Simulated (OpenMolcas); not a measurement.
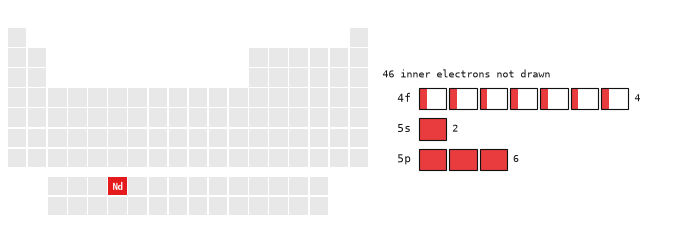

Left, the place of neodymium in the periodic table; right, the outer shells of the leading configuration of the lowest level: a box for each of the 2l + 1 orbitals, shaded by the share of the shell that is filled, with the electron count at the right.

Multiconfigurational calculation: Nd²⁺ (part 1 of 2)

System: Nd²⁺, among 6 point charges of −1.5 e at 2.86 Å, trigonal prism (D3h), axial distortion 0.9, whose field is part of the energies.
Method: state-averaged CASSCF, active space 4 electrons in the shell 4f, basis ANO-RCC-VTZP, DKH2 scalar Hamiltonian, spin-orbit coupling by RASSI with atomic mean-field integrals (OpenMolcas).

**The input**
```
&GATEWAY
Coord
1

Nd 0.0 0.0 0.0
Basis=ANO-RCC-VTZP
Group=NoSym
NoMove
AngMom=0.0 0.0 0.0
AMFI
XField
6 Angstrom 0
1.993534 0.000000 2.050712 -1.500000
-0.996767 1.726451 2.050712 -1.500000
-0.996767 -1.726451 2.050712 -1.500000
1.993534 0.000000 -2.050712 -1.500000
-0.996767 1.726451 -2.050712 -1.500000
-0.996767 -1.726451 -2.050712 -1.500000
&SEWARD
&RASSCF
FileOrb=start.orb
Symmetry=1
Spin=5
nActEl=4 0 0
Inactive=27
Ras2=7
CIRoot=35 35 1
SDav=35
CIMx=300
Iter=120 100
PrWF=0.3
OrbListing=Nothing
MaxOrb=0
SupSym
1
21 28 29 30 31 32 33 34 62 63 64 65 66 67 68 69 70 71 72 73 74 75
>>> COPY $Project.JobIph JOB001
&RASSCF
FileOrb=start.orb
Symmetry=1
Spin=3
nActEl=4 0 0
Inactive=27
Ras2=7
CIRoot=162 162 1
SDav=210
CIMx=300
Iter=120 100
PrWF=0.3
OrbListing=Nothing
MaxOrb=0
CIOnly
SupSym
1
21 28 29 30 31 32 33 34 62 63 64 65 66 67 68 69 70 71 72 73 74 75
>>> COPY $Project.JobIph JOB002
&RASSCF
FileOrb=start.orb
Symmetry=1
Spin=1
nActEl=4 0 0
Inactive=27
Ras2=7
CIRoot=162 162 1
SDav=196
CIMx=300
Iter=120 100
PrWF=0.3
OrbListing=Nothing
MaxOrb=0
CIOnly
SupSym
1
21 28 29 30 31 32 33 34 62 63 64 65 66 67 68 69 70 71 72 73 74 75
>>> COPY $Project.JobIph JOB003
&RASSI
NrOfJobIphs=3 33 106 31
1 2 3 4 5 6 7 8 9 10 11 12 13 14 15 16 17 18 19 20 21 22 23 24 25 26 27
28 29 30 31 32 33
1 2 3 4 5 6 7 8 9 10 11 12 13 14 15 16 17 18 19 20 21 22 23 24 25 26 27
28 29 30 31 32 33 34 35 36 37 38 39 40 41 42 43 44 45 46 47 48 49 50 51
52 53 54 55 56 57 58 59 60 61 62 63 64 65 66 67 68 69 70 71 72 73 74 75
76 77 78 79 80 81 82 83 84 85 86 87 88 89 90 91 92 93 94 95 96 97 98 99
100 101 102 103 104 105 106
1 2 3 4 5 6 7 8 9 10 11 12 13 14 15 16 17 18 19 20 21 22 23 24 25 26 27
28 29 30 31
IphNames
JOB001
JOB002
JOB003
EJob
SpinOrbit
DIPRint=1.0
SOCoupling=1000.0
Subsets=2
Property=9
'ANGMOM' 1 'ANGMOM' 2 'ANGMOM' 3 'MLTPL  1' 1 'MLTPL  1' 2 'MLTPL  1' 3
'AMFI' 1 'AMFI' 2 'AMFI' 3
SOProperty=3
'ANGMOM' 1 'ANGMOM' 2 'ANGMOM' 3
```

The file start.orb holds starting orbitals from an earlier step. A driver script formed the levels outside the program, from RASSI's spin-orbit matrix and the active-space energies, averaged over the components of each term or state.

Command:
```bash
OMP_NUM_THREADS=1 MOLCAS_MEM=2252 MOLCAS_PROJECT=a pymolcas a.inp > a.log  # once for each step of the input, in one work folder
```

**Output (extracts)**
```
--- SEWARD ---
Basis set label: ND.ANO-RCC...8S7P5D3F2G1H.

      Electronic valence basis set:
      ------------------
      Associated Effective Charge  60.000000 au
      Associated Actual Charge     60.000000 au
      Nuclear Model: Point charge

      Shell  nPrim  nBasis  Cartesian Spherical Contaminant
         s      25       8        X
         p      22       7        X
         d      15       5                 X
         f      11       3                 X
         g       4       2                 X
         h       2       1                 X
                  Relativistic Douglas-Kroll-Hess integrals:
                    - DKH order of Hamiltonian: 2
                    - DKH order of Properties : 0
                  Atomic mean-field integrals
--- RASSCF ---
Wave function specifications:
      -----------------------------

      Number of closed shell electrons          54
      Number of electrons in active shells       4
      Max number of holes in RAS1 space          0
      Max nr of electrons in RAS3 space          0
      Number of inactive orbitals               27
      Number of active orbitals                  7
      Number of secondary orbitals              70
      Spin quantum number                      2.0
      State symmetry                             1
Orbital specifications:
      -----------------------

      Symmetry species                           1
                                                 a
      Frozen orbitals                            0
      Inactive orbitals                         27
      Active orbitals                            7
      RAS1 orbitals                              0
      RAS2 orbitals                              7
      RAS3 orbitals                              0
      Secondary orbitals                        70
      Deleted orbitals                           0
      Number of basis functions                104
      Number of CSFs                            35
      Number of root(s) required                35
      Iter CI   SX   CI       RASSCF       Energy    max ROT     max BLB   max BLB  Level Ln srch  Step   QN
          iter iter root      energy       change     param      element    value   shift minimum  type update
 Nr of preliminary CI iterations:   1
      Total energies have been shifted. Add                -9000.00 au
        1   1   19    0  -618.72855527    0.00E+00  -1.37E-01*  24  37 1 -7.00E-02*  0.00   0.00    SX    NO
        2   1   14    0  -618.71038613    1.82E-02* -1.59E-01*  24  37 1  8.30E-02*  0.00   0.00    SX    NO
        3   1   19    0  -618.70846904    1.92E-03* -2.24E-01*  24  37 1 -1.06E-01*  0.00   0.00    SX    NO
        4   1   13    0  -618.64005090    6.84E-02* -2.22E-01*  24  37 1  1.54E-01*  0.00   0.00    SX    NO
        5   1   19    0  -618.67891261   -3.89E-02*  1.10E-01*  24  37 1 -1.67E-01*  0.00   0.55    SX   YES
        6   1   15    0  -618.73732024   -5.84E-02* -3.30E-02   28  62 1  1.51E-02*  0.00   0.89    QN   YES
        7   1   14    0  -618.74110055   -3.78E-03*  8.69E-03   15  37 1 -9.29E-03*  0.00   1.05    QN   YES
        8   1   12    0  -618.74156774   -4.67E-04* -3.31E-03   23  56 1 -1.60E-03*  0.00   1.06    QN   YES
        9   1   11    0  -618.74157473   -6.99E-06*  1.56E-03   28  62 1 -6.08E-04*  0.00   0.65    QN   YES
       10   1    9    0  -618.74157818   -3.45E-06*  7.46E-05   28  69 1  5.57E-05   0.00   0.98    QN   YES
       11   1    8    0  -618.74157819   -9.90E-09   2.15E-05   28  69 1 -8.48E-06   0.00   0.88    QN   YES
      Convergence after 11 iterations
       12   1    8    0  -618.74157819   -5.60E-10   2.15E-05   34  75 1 -4.71E-06   0.00   0.88    QN   YES
      Natural orbitals and occupation numbers for root  1
      sym 1:   0.768503   0.302532   0.194384   0.833833   0.833833   0.302532   0.764383
      Natural orbitals and occupation numbers for root  2
      sym 1:   0.198173   0.395901   0.964817   0.639282   0.404542   0.595458   0.801827
      Natural orbitals and occupation numbers for root  3
      sym 1:   0.806092   0.404682   0.590942   0.409058   0.965739   0.193908   0.629579
::    RASSCF root number  1 Total energy:  -9618.80469661
::    RASSCF root number  2 Total energy:  -9618.80447953
::    RASSCF root number  3 Total energy:  -9618.80447953
::    RASSCF root number  4 Total energy:  -9618.80382607
::    RASSCF root number  5 Total energy:  -9618.80382607
::    RASSCF root number  6 Total energy:  -9618.80281446
::    RASSCF root number  7 Total energy:  -9618.80271722
::    RASSCF root number  8 Total energy:  -9618.80144305
::    RASSCF root number  9 Total energy:  -9618.80144305
::    RASSCF root number 10 Total energy:  -9618.80015814
::    RASSCF root number 11 Total energy:  -9618.80015814
::    RASSCF root number 12 Total energy:  -9618.79944466
::    RASSCF root number 13 Total energy:  -9618.79944454
::    RASSCF root number 14 Total energy:  -9618.74633811
::    RASSCF root number 15 Total energy:  -9618.74629931
::    RASSCF root number 16 Total energy:  -9618.74249310
::    RASSCF root number 17 Total energy:  -9618.74249310
::    RASSCF root number 18 Total energy:  -9618.74208685
::    RASSCF root number 19 Total energy:  -9618.74009840
::    RASSCF root number 20 Total energy:  -9618.74009840
::    RASSCF root number 21 Total energy:  -9618.73925433
::    RASSCF root number 22 Total energy:  -9618.70678898
::    RASSCF root number 23 Total energy:  -9618.70667309
::    RASSCF root number 24 Total energy:  -9618.70667309
::    RASSCF root number 25 Total energy:  -9618.70644307
::    RASSCF root number 26 Total energy:  -9618.70641225
::    RASSCF root number 27 Total energy:  -9618.70641225
::    RASSCF root number 28 Total energy:  -9618.70637503
::    RASSCF root number 29 Total energy:  -9618.70617891
::    RASSCF root number 30 Total energy:  -9618.70617891
--- RASSCF ---
Wave function specifications:
      -----------------------------

      Number of closed shell electrons          54
      Number of electrons in active shells       4
      Max number of holes in RAS1 space          0
      Max nr of electrons in RAS3 space          0
      Number of inactive orbitals               27
      Number of active orbitals                  7
      Number of secondary orbitals              70
      Spin quantum number                      1.0
      State symmetry                             1
Orbital specifications:
      -----------------------

      Symmetry species                           1
                                                 a
      Frozen orbitals                            0
      Inactive orbitals                         27
      Active orbitals                            7
      RAS1 orbitals                              0
      RAS2 orbitals                              7
      RAS3 orbitals                              0
      Secondary orbitals                        70
      Deleted orbitals                           0
      Number of basis functions                104
      Number of CSFs                           210
      Number of root(s) required               162
      Iter CI   SX   CI       RASSCF       Energy    max ROT     max BLB   max BLB  Level Ln srch  Step   QN
          iter iter root      energy       change     param      element    value   shift minimum  type update
 Nr of preliminary CI iterations:   1
        1   1    0    0 -9618.66017189    0.00E+00   0.00E+00   34  68 1 -8.20E-03*  0.00   0.00    SX    NO
      Natural orbitals and occupation numbers for root  1
      sym 1:   0.634324   0.637206   0.561440   0.488868   0.489257   0.561442   0.627462
      Natural orbitals and occupation numbers for root  2
      sym 1:   0.634324   0.637206   0.561442   0.489257   0.488868   0.561440   0.627462
      Natural orbitals and occupation numbers for root  3
      sym 1:   0.642900   0.437732   0.516455   0.631633   0.631633   0.516455   0.623192
::    RASSCF root number  1 Total energy:  -9618.73129547
::    RASSCF root number  2 Total energy:  -9618.73129547
::    RASSCF root number  3 Total energy:  -9618.73124850
::    RASSCF root number  4 Total energy:  -9618.73124766
::    RASSCF root number  5 Total energy:  -9618.73109165
::    RASSCF root number  6 Total energy:  -9618.73109165
::    RASSCF root number  7 Total energy:  -9618.73090397
::    RASSCF root number  8 Total energy:  -9618.73090397
::    RASSCF root number  9 Total energy:  -9618.73075760
::    RASSCF root number 10 Total energy:  -9618.73072063
::    RASSCF root number 11 Total energy:  -9618.73062381
::    RASSCF root number 12 Total energy:  -9618.73062381
::    RASSCF root number 13 Total energy:  -9618.73055917
::    RASSCF root number 14 Total energy:  -9618.73055917
::    RASSCF root number 15 Total energy:  -9618.73053785
::    RASSCF root number 16 Total energy:  -9618.71407497
::    RASSCF root number 17 Total energy:  -9618.71384485
::    RASSCF root number 18 Total energy:  -9618.71384485
::    RASSCF root number 19 Total energy:  -9618.71306066
::    RASSCF root number 20 Total energy:  -9618.71306066
::    RASSCF root number 21 Total energy:  -9618.71143432
::    RASSCF root number 22 Total energy:  -9618.71139357
::    RASSCF root number 23 Total energy:  -9618.70900945
::    RASSCF root number 24 Total energy:  -9618.70900945
::    RASSCF root number 25 Total energy:  -9618.70711669
::    RASSCF root number 26 Total energy:  -9618.70711669
::    RASSCF root number 27 Total energy:  -9618.70618515
::    RASSCF root number 28 Total energy:  -9618.70618515
::    RASSCF root number 29 Total energy:  -9618.70557100
::    RASSCF root number 30 Total energy:  -9618.70530482
--- RASSCF ---
Wave function specifications:
      -----------------------------

      Number of closed shell electrons          54
      Number of electrons in active shells       4
      Max number of holes in RAS1 space          0
      Max nr of electrons in RAS3 space          0
      Number of inactive orbitals               27
      Number of active orbitals                  7
      Number of secondary orbitals              70
      Spin quantum number                      0.0
      State symmetry                             1
Orbital specifications:
      -----------------------

      Symmetry species                           1
                                                 a
      Frozen orbitals                            0
      Inactive orbitals                         27
      Active orbitals                            7
      RAS1 orbitals                              0
      RAS2 orbitals                              7
      RAS3 orbitals                              0
      Secondary orbitals                        70
      Deleted orbitals                           0
      Number of basis functions                104
      Number of CSFs                           196
      Number of root(s) required               162
      Iter CI   SX   CI       RASSCF       Energy    max ROT     max BLB   max BLB  Level Ln srch  Step   QN
          iter iter root      energy       change     param      element    value   shift minimum  type update
 Nr of preliminary CI iterations:   1
        1   1    0    0 -9618.59965153    0.00E+00   0.00E+00   34  68 1 -1.42E-02*  0.00   0.00    SX    NO
      Natural orbitals and occupation numbers for root  1
      sym 1:   0.796727   0.146569   0.488010   0.646067   0.646067   0.488026   0.788536
      Natural orbitals and occupation numbers for root  2
      sym 1:   0.796727   0.146569   0.488026   0.646067   0.646067   0.488010   0.788536
      Natural orbitals and occupation numbers for root  3
      sym 1:   0.708762   0.871373   0.655289   0.204765   0.204821   0.655290   0.699699
::    RASSCF root number  1 Total energy:  -9618.69152664
::    RASSCF root number  2 Total energy:  -9618.69152664
::    RASSCF root number  3 Total energy:  -9618.69001877
::    RASSCF root number  4 Total energy:  -9618.69001877
::    RASSCF root number  5 Total energy:  -9618.68845070
::    RASSCF root number  6 Total energy:  -9618.68844990
::    RASSCF root number  7 Total energy:  -9618.68703731
::    RASSCF root number  8 Total energy:  -9618.68703731
::    RASSCF root number  9 Total energy:  -9618.68592223
::    RASSCF root number 10 Total energy:  -9618.68592223
::    RASSCF root number 11 Total energy:  -9618.68519212
::    RASSCF root number 12 Total energy:  -9618.68508434
::    RASSCF root number 13 Total energy:  -9618.68465220
::    RASSCF root number 14 Total energy:  -9618.68465220
::    RASSCF root number 15 Total energy:  -9618.68440229
::    RASSCF root number 16 Total energy:  -9618.68440229
::    RASSCF root number 17 Total energy:  -9618.68432671
::    RASSCF root number 18 Total energy:  -9618.67470626
::    RASSCF root number 19 Total energy:  -9618.67463174
::    RASSCF root number 20 Total energy:  -9618.67463174
::    RASSCF root number 21 Total energy:  -9618.67318320
::    RASSCF root number 22 Total energy:  -9618.67318320
::    RASSCF root number 23 Total energy:  -9618.66864739
::    RASSCF root number 24 Total energy:  -9618.66755018
::    RASSCF root number 25 Total energy:  -9618.66755018
::    RASSCF root number 26 Total energy:  -9618.66473503
::    RASSCF root number 27 Total energy:  -9618.66473503
::    RASSCF root number 28 Total energy:  -9618.66182057
::    RASSCF root number 29 Total energy:  -9618.66176988
::    RASSCF root number 30 Total energy:  -9618.65982890
```

(Continued in part 2.) Outcome of the run: converged.

Run time: the OpenMolcas run behind this took 75 s (wall time) on one thread of Arm Neoverse V2. The host was shared with other jobs, which can slow a run.
